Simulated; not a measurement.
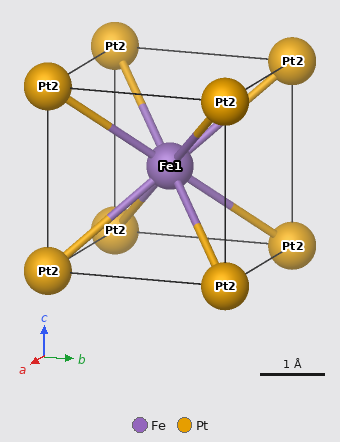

Figure 1. The structure as given in the input (ball-and-stick view of the cell of the calculation, seen slightly off an axis; atoms are numbered from 1 in the order of the input). An atom can appear more than once, as a periodic image. Near neighbours in the periodic cell (some may lie outside the picture): Fe has 8 Pt at 2.58 Å; Pt has 8 Fe at 2.58 Å.

## Run report: FePt, geometry relaxation (part 1 of 2)

- system: FePt (Pm-3m, 2 atoms in the cell)
- method: DFT PBEsol, scalar-relativistic, plane waves, PAW, spin-polarised

The structure was made by swapping elements on the sites of another compound; it need not be a known phase. It belongs to a series of runs on one base structure; here: Sc -> Fe on all its sites, cell and atoms relaxed. Figures and captions count atoms from 1; the log counts them from 0 in places.

Input:
```yaml
crystal:
  lattice:
    - [2.9787582506, 0.0, 0.0]
    - [0.0, 2.9787582506, 0.0]
    - [0.0, 0.0, 2.9787582506]
  atoms:
    - { symbol: Fe, position: [0.5, 0.5, 0.5], spin: 3.3 }
    - { symbol: Pt, position: [0.0, 0.0, 0.0], spin: 0.42 }
basis:
  ecutwfc: 420
kpoints:
  mp_grid: { grid: [6, 6, 6] }
hamiltonian:
  xc: pbesol
scf:
  occupations: { method: gaussian, width: 0.1 }
output:
  forces: true
  stress: true
  eigenvalues: true
  populations: true
magnetization:
  spin_polarized: true
relax:
  adjacent_minimum: "off"
  f_tol: 0.05
  max_steps: 60
  cell: { stress_tol: 0.5 }
```

Hardware: 1 thread of Arm Neoverse V1, 24 GiB of memory available, shared host.

Command:
```bash
dft run input.yaml --threads 1 --pin off --max-ram 2560MiB --backend cpu --events-out ev --progress --plain --runs-dir out
```

The program's output:
```
Engine: dft, aarch64-unknown-linux-gnu
Pseudopotentials: kind: paw
Pseudopotential: Fe, paw, valence charge 16, recommended cutoff 420 eV (normal), Fe.paw
Pseudopotential: Pt, paw, valence charge 18, recommended cutoff 420 eV (normal), Pt.paw
Functional definition: PBEsol
  exchange = pbesol_x
  correlation = pbesol_c
Crystal: 2 atoms, lattice volume = 26.431 Å³
Basis set: ecut = 420 eV, 485 PW (Γ), exchange–correlation on 40×40×40 points (8 copies of the dense FFT grid, shifted against one another)
Bands: 23, of which v1, the nominal top of the filled ones, is band 17 counted from 1 (16 counted from 0)
Symmetry: 48 space group operations
Space group: Pm-3m (ITA 221), of the structure as read, at distance tolerance 3.0e-5 Å
Magnetic group: BNS 221.92 (UNI 1594), of the structure as read, at distance tolerance 3.0e-5 Å
k-points: 20 of 216
Non-local potential: Fe, projectors of the file, l = 0: 3, l = 1: 2, l = 2: 3, l = 3: 1
Non-local potential: Pt, projectors of the file, l = 0: 3, l = 1: 2, l = 2: 2, l = 3: 1
PAW form: soft (Blöchl's): semilocal exchange-correlation on the pseudo side does not see the compensation charge
PAW frozen core: Fe, regenerated for the run's functional, and the local potential with it (the file was generated under x = pbe(κ = 0.804, μ = 0.2195149727645171), c = pbe(β = 0.06672455060314922))
PAW frozen core: Pt, regenerated for the run's functional, and the local potential with it (the file was generated under x = pbe(κ = 0.804, μ = 0.2195149727645171), c = pbe(β = 0.06672455060314922))
PAW one-centre angular grid: Fe, 590 points (default); XC on 64 Gauss nodes
PAW one-centre angular grid: Pt, 590 points (default); XC on 64 Gauss nodes
Initial density: superposition of atomic densities (chi_scale 0.1, normalization cell)
Starting moments: Σ|m| = 3.72 μB on 2 of 2 sites
Initial wavefunctions: pseudopotential atomic-orbital guess
Functional: x = pbesol(κ = 0.804, μ = 0.12345679012345678), c = pbesol(β = 0.046)
SCF iter   1: F=—  HF=-16832.723777 eV  |F-HF|=—  |Δ(HF+E_count)|=         —  Δρ=5.68e-2 (↑3.55e-2 ↓5.68e-2)  dr2=2.03e0  dr2_m=9.26e-2  M=3.607 μB ∫|m|=3.616 μB  β_m=0.30  ethr=3.10e-3  ⟨swp⟩=4.9  Hψ=3483  notcnv=0
Mixer restart at iter 1: flushing history
preconditioner: auto → none  [metal: Δε(μ)=0.012 eV  Ē_g=9.860 eV  σ=0.100 eV  W_gap=0.07  n_scr=6 (ndim 8)  ℏωp=30.6 eV  f_vac=0.000  D(μ)=3.22/eV (n_scr^D=32)  sad-step TF]
SCF iter   2: F=—  HF=-16832.487017 eV  |F-HF|=—  |Δ(HF+E_count)|=   2.37e-1  Δρ=3.68e-2 (↑2.71e-2 ↓3.68e-2)  dr2=1.08e0  dr2_m=4.78e-2  M=3.548 μB ∫|m|=3.568 μB  β_m=0.60  ethr=3.10e-3  ⟨swp⟩=2.0  Hψ=1423  notcnv=0  defer=37
SCF iter   3: F=—  HF=-16832.887242 eV  |F-HF|=—  |Δ(HF+E_count)|=   4.00e-1  Δρ=4.50e-2 (↑4.50e-2 ↓3.78e-2)  dr2=1.70e0  dr2_m=5.12e-3  M=3.577 μB ∫|m|=3.613 μB  β_m=0.42  ethr=3.10e-3  ⟨swp⟩=3.2  Hψ=1888  notcnv=0  defer=40
SCF iter   4: F=—  HF=-16832.610405 eV  |F-HF|=—  |Δ(HF+E_count)|=   2.77e-1  Δρ=6.68e-3 (↑4.57e-3 ↓6.68e-3)  dr2=1.22e-2  dr2_m=2.59e-3  M=3.462 μB ∫|m|=3.512 μB  β_m=0.63  ethr=3.10e-3  ⟨swp⟩=2.5  Hψ=1630  notcnv=0  defer=37
SCF iter   5: F=—  HF=-16832.636175 eV  |F-HF|=—  |Δ(HF+E_count)|=         —  Δρ=5.55e-3 (↑1.36e-3 ↓5.55e-3)  dr2=5.36e-3  dr2_m=2.57e-3  M=3.413 μB ∫|m|=3.470 μB  β_m=0.63  ethr=3.59e-5  ⟨swp⟩=2.0  Hψ=1829  notcnv=0  defer=39
Mixer restart at iter 5: flushing history
SCF iter   6: F=—  HF=-16832.642172 eV  |F-HF|=—  |Δ(HF+E_count)|=   6.00e-3  Δρ=5.03e-3 (↑5.03e-3 ↓2.34e-3)  dr2=1.20e-2  dr2_m=4.99e-4  M=3.422 μB ∫|m|=3.480 μB  β_m=0.50  ethr=1.58e-5  ⟨swp⟩=2.0  Hψ=1743  notcnv=0  defer=39
SCF iter   7: F=—  HF=-16832.639094 eV  |F-HF|=—  |Δ(HF+E_count)|=   3.08e-3  Δρ=3.14e-3 (↑5.48e-4 ↓3.14e-3)  dr2=2.71e-3  dr2_m=6.21e-4  M=3.409 μB ∫|m|=3.468 μB  β_m=0.52  ethr=1.58e-5  ⟨swp⟩=2.0  Hψ=1739  notcnv=0  defer=39
SCF iter   8: F=—  HF=-16832.639859 eV  |F-HF|=—  |Δ(HF+E_count)|=   7.65e-4  Δρ=1.31e-3 (↑3.05e-4 ↓1.31e-3)  dr2=4.37e-4  dr2_m=9.38e-5  M=3.408 μB ∫|m|=3.468 μB  β_m=0.46  ethr=7.97e-6  ⟨swp⟩=1.4  Hψ=1139  notcnv=0  defer=39
SCF iter   9: F=—  HF=-16832.639908 eV  |F-HF|=—  |Δ(HF+E_count)|=   4.95e-5  Δρ=1.87e-4 (↑7.49e-5 ↓1.87e-4)  dr2=3.80e-6  dr2_m=3.66e-6  M=3.408 μB ∫|m|=3.468 μB  β_m=0.71  ethr=1.28e-6  ⟨swp⟩=2.1  Hψ=1237  notcnv=0  defer=39
SCF iter  10: F=—  HF=-16832.639907 eV  |F-HF|=—  |Δ(HF+E_count)|=   1.04e-6  Δρ=2.97e-5 (↑2.97e-5 ↓1.70e-5)  dr2=2.24e-7  dr2_m=5.99e-8  M=3.408 μB ∫|m|=3.468 μB  β_m=0.85  ethr=1.12e-8  ⟨swp⟩=2.1  Hψ=1532  notcnv=0  defer=39
SCF iter  11: F=—  HF=-16832.639908 eV  |F-HF|=—  |Δ(HF+E_count)|=   1.89e-7  Δρ=6.89e-6 (↑5.94e-6 ↓6.89e-6)  dr2=3.55e-8  dr2_m=1.31e-9  M=3.408 μB ∫|m|=3.468 μB  β_m=0.89  ethr=6.60e-10  ⟨swp⟩=2.4  Hψ=1354  notcnv=0  defer=39
SCF iter  12: F=-16832.639908 eV  HF=-16832.639908 eV  |F-HF|=1.69e-9  |Δ(HF+E_count)|=   7.40e-9  Δρ=1.59e-6 (↑1.11e-6 ↓1.59e-6)  dr2=1.87e-9  dr2_m=5.71e-11  M=3.408 μB ∫|m|=3.468 μB  ethr=1.04e-10  ⟨swp⟩=5.0  Hψ=3185  notcnv=0
SCF 1 converged in 12 iterations: F = -16832.639908 eV  dr2 = 1.87e-9
  greatest PAW one-centre occupation: 1.003 electrons in one spin orbital (limit 2), on the Fe atom at site 0 (counted from 0), in its partial waves of l = 1
relax step   1: F+E_penalty+E_count = -16832.63990763 eV  Δ(F+E_penalty+E_count) = +0.000e0 eV  max|allowed force component| = 4.470e-30 eV/Å  Δτ_max = 0.0000 Å  P = +8.842 GPa  Ω = 26.431 Å³  (12 SCF iters, dr2 threshold 1.00e-7 eV, accepted)
Crystal: 2 atoms, lattice volume = 27.760 Å³
Basis set: ecut = 420 eV, 515 PW (Γ), exchange–correlation on 40×40×40 points (8 copies of the dense FFT grid, shifted against one another)
Initial density: handed on by an earlier stage of this run
Starting moments: Σ|m| = 3.72 μB on 2 of 2 sites; this step starts from the density that it was given
Initial wavefunctions: those handed on with the density
iter 1 solved again at ethr=4.94e-5 eV; its pass at ethr=3.10e-3 eV (dr2=1.68e-2 eV) is discarded
SCF iter   1: F=—  HF=-16832.660640 eV  |F-HF|=—  |Δ(HF+E_count)|=         —  Δρ=5.78e-3 (↑5.78e-3 ↓5.23e-3)  dr2=1.70e-2  dr2_m=4.90e-3  M=3.457 μB ∫|m|=3.529 μB  β_m=0.30  ethr=4.94e-5  ⟨swp⟩=1.0  Hψ=4704  notcnv=0
preconditioner: auto → none  [metal: Δε(μ)=0.041 eV  Ē_g=9.519 eV  σ=0.100 eV  W_gap=0.23  n_scr=6 (ndim 8)  ℏωp=29.9 eV  f_vac=0.000  D(μ)=3.12/eV (n_scr^D=32)]
SCF iter   2: F=—  HF=-16832.659818 eV  |F-HF|=—  |Δ(HF+E_count)|=   8.22e-4  Δρ=3.84e-3 (↑3.84e-3 ↓2.66e-3)  dr2=1.43e-3  dr2_m=2.18e-3  M=3.456 μB ∫|m|=3.527 μB  β_m=0.38  ethr=4.94e-5  ⟨swp⟩=2.0  Hψ=1206  notcnv=0
SCF iter   3: F=—  HF=-16832.660847 eV  |F-HF|=—  |Δ(HF+E_count)|=   1.03e-3  Δρ=3.26e-3 (↑1.40e-3 ↓3.26e-3)  dr2=1.75e-3  dr2_m=1.24e-3  M=3.472 μB ∫|m|=3.540 μB  β_m=0.46  ethr=4.22e-6  ⟨swp⟩=2.5  Hψ=1427  notcnv=0
SCF iter   4: F=—  HF=-16832.662826 eV  |F-HF|=—  |Δ(HF+E_count)|=   1.98e-3  Δρ=1.96e-3 (↑1.96e-3 ↓5.86e-4)  dr2=4.41e-4  dr2_m=3.74e-4  M=3.473 μB ∫|m|=3.540 μB  β_m=0.47  ethr=4.22e-6  ⟨swp⟩=2.0  Hψ=1549  notcnv=0
SCF iter   5: F=—  HF=-16832.663023 eV  |F-HF|=—  |Δ(HF+E_count)|=   1.97e-4  Δρ=5.88e-4 (↑3.55e-4 ↓5.88e-4)  dr2=6.98e-5  dr2_m=2.81e-5  M=3.487 μB ∫|m|=3.553 μB  β_m=0.68  ethr=1.30e-6  ⟨swp⟩=1.7  Hψ=1230  notcnv=0
SCF iter   6: F=—  HF=-16832.662987 eV  |F-HF|=—  |Δ(HF+E_count)|=   3.59e-5  Δρ=1.27e-4 (↑5.69e-5 ↓1.27e-4)  dr2=7.53e-6  dr2_m=5.82e-7  M=3.487 μB ∫|m|=3.552 μB  β_m=0.72  ethr=2.05e-7  ⟨swp⟩=1.7  Hψ=1199  notcnv=0
SCF iter   7: F=—  HF=-16832.662991 eV  |F-HF|=—  |Δ(HF+E_count)|=   3.85e-6  Δρ=3.09e-5 (↑1.92e-5 ↓3.09e-5)  dr2=4.79e-7  dr2_m=2.77e-8  M=3.487 μB ∫|m|=3.552 μB  β_m=0.86  ethr=2.21e-8  ⟨swp⟩=2.1  Hψ=1222  notcnv=0
SCF iter   8: F=—  HF=-16832.662991 eV  |F-HF|=—  |Δ(HF+E_count)|=   2.19e-7  Δρ=3.03e-6 (↑1.68e-6 ↓3.03e-6)  dr2=3.17e-9  dr2_m=5.84e-10  M=3.487 μB ∫|m|=3.552 μB  β_m=0.93  ethr=1.41e-9  ⟨swp⟩=2.3  Hψ=1368  notcnv=0
SCF iter   9: F=-16832.662991 eV  HF=-16832.662991 eV  |F-HF|=4.62e-10  |Δ(HF+E_count)|=   3.84e-9  Δρ=8.81e-7 (↑4.48e-7 ↓8.81e-7)  dr2=5.24e-10  dr2_m=4.46e-11  M=3.487 μB ∫|m|=3.552 μB  ethr=9.33e-12  ⟨swp⟩=1.7  Hψ=2672  notcnv=0
SCF 2 converged in 9 iterations: F = -16832.662991 eV  dr2 = 5.24e-10
relax step   2: F+E_penalty+E_count = -16832.66299098 eV  Δ(F+E_penalty+E_count) = -2.308e-2 eV  max|allowed force component| = 1.512e-29 eV/Å  Δτ_max = 0.0000 Å  P = -2.486 GPa  Ω = 27.760 Å³  energy of the carried Pulay correction = -6.241e-4 eV  (9 SCF iters, dr2 threshold 2.00e-7 eV, accepted)
Crystal: 2 atoms, lattice volume = 27.457 Å³
iter 1 solved again at ethr=1.98e-6 eV; its pass at ethr=3.10e-3 eV (dr2=6.74e-4 eV) is discarded
SCF iter   1: F=—  HF=-16832.665435 eV  |F-HF|=—  |Δ(HF+E_count)|=         —  Δρ=1.39e-3 (↑1.39e-3 ↓6.48e-4)  dr2=7.00e-4  dr2_m=8.88e-5  M=3.479 μB ∫|m|=3.542 μB  β_m=0.65  ethr=1.98e-6  ⟨swp⟩=2.0  Hψ=4534  notcnv=0
preconditioner: auto → none  [metal: Δε(μ)=0.041 eV  Ē_g=9.584 eV  σ=0.100 eV  W_gap=0.22  n_scr=0 (ndim 8)  ℏωp=30.1 eV  f_vac=0.000  D(μ)=3.11/eV (n_scr^D=32)]
SCF iter   2: F=—  HF=-16832.665339 eV  |F-HF|=—  |Δ(HF+E_count)|=   9.61e-5  Δρ=1.01e-3 (↑7.29e-4 ↓1.01e-3)  dr2=5.22e-4  dr2_m=1.34e-5  M=3.474 μB ∫|m|=3.539 μB  β_m=0.36  ethr=1.98e-6  ⟨swp⟩=2.0  Hψ=1572  notcnv=0
SCF iter   3: F=—  HF=-16832.665335 eV  |F-HF|=—  |Δ(HF+E_count)|=   3.66e-6  Δρ=5.06e-4 (↑4.36e-4 ↓5.06e-4)  dr2=1.79e-5  dr2_m=4.97e-5  M=3.473 μB ∫|m|=3.538 μB  β_m=0.68  ethr=1.54e-6  ⟨swp⟩=2.0  Hψ=1376  notcnv=0
SCF iter   4: F=—  HF=-16832.665545 eV  |F-HF|=—  |Δ(HF+E_count)|=   2.10e-4  Δρ=4.30e-4 (↑2.89e-4 ↓4.30e-4)  dr2=1.05e-5  dr2_m=3.18e-5  M=3.469 μB ∫|m|=3.534 μB  β_m=0.69  ethr=5.26e-8  ⟨swp⟩=2.1  Hψ=1540  notcnv=0
SCF iter   5: F=—  HF=-16832.665686 eV  |F-HF|=—  |Δ(HF+E_count)|=   1.41e-4  Δρ=2.75e-4 (↑2.75e-4 ↓2.35e-4)  dr2=1.76e-5  dr2_m=1.07e-5  M=3.465 μB ∫|m|=3.531 μB  β_m=0.71  ethr=3.09e-8  ⟨swp⟩=2.0  Hψ=1599  notcnv=0
SCF iter   6: F=—  HF=-16832.665723 eV  |F-HF|=—  |Δ(HF+E_count)|=   3.63e-5  Δρ=7.86e-5 (↑6.83e-5 ↓7.86e-5)  dr2=4.09e-7  dr2_m=1.20e-6  M=3.462 μB ∫|m|=3.527 μB  β_m=0.73  ethr=3.09e-8  ⟨swp⟩=2.0  Hψ=1574  notcnv=0
SCF iter   7: F=—  HF=-16832.665726 eV  |F-HF|=—  |Δ(HF+E_count)|=   3.76e-6  Δρ=1.99e-5 (↑1.35e-5 ↓1.99e-5)  dr2=2.25e-7  dr2_m=1.85e-8  M=3.460 μB ∫|m|=3.526 μB  β_m=0.87  ethr=1.20e-9  ⟨swp⟩=2.3  Hψ=1650  notcnv=0
SCF iter   8: F=—  HF=-16832.665727 eV  |F-HF|=—  |Δ(HF+E_count)|=   1.03e-6  Δρ=7.42e-6 (↑4.46e-6 ↓7.42e-6)  dr2=3.36e-8  dr2_m=4.01e-9  M=3.461 μB ∫|m|=3.526 μB  β_m=0.93  ethr=6.61e-10  ⟨swp⟩=2.2  Hψ=1405  notcnv=0
SCF iter   9: F=-16832.665727 eV  HF=-16832.665727 eV  |F-HF|=5.26e-8  |Δ(HF+E_count)|=   1.34e-7  Δρ=9.68e-6 (↑3.47e-6 ↓9.68e-6)  dr2=5.65e-8  dr2_m=3.42e-9  M=3.461 μB ∫|m|=3.526 μB  ethr=9.87e-11  ⟨swp⟩=2.0  Hψ=2836  notcnv=0
SCF 3 converged in 9 iterations: F = -16832.665727 eV  dr2 = 5.65e-8
relax step   3: F+E_penalty+E_count = -16832.66572742 eV  Δ(F+E_penalty+E_count) = -2.736e-3 eV  max|allowed force component| = 6.179e-30 eV/Å  Δτ_max = 0.0000 Å  P = -0.233 GPa  Ω = 27.457 Å³  energy of the carried Pulay correction = -4.846e-4 eV  (9 SCF iters, dr2 threshold 2.00e-7 eV, accepted)
Basis set: ecut = 420 eV, 515 PW (Γ), exchange–correlation on 48×48×48 points (8 copies of the dense FFT grid, shifted against one another)
Initial wavefunctions: pseudopotential atomic-orbital guess (no wavefunctions were taken with the density)
iter 1 solved again at ethr=2.95e-8 eV; its pass at ethr=3.10e-3 eV (dr2=1.00e-5 eV) is discarded
```

The PBEsol cell relaxation behind this (2 atoms in its input) took 9.3 s (wall time) on one thread of Arm Neoverse V1. The machine was shared with other jobs. The program was a development build.
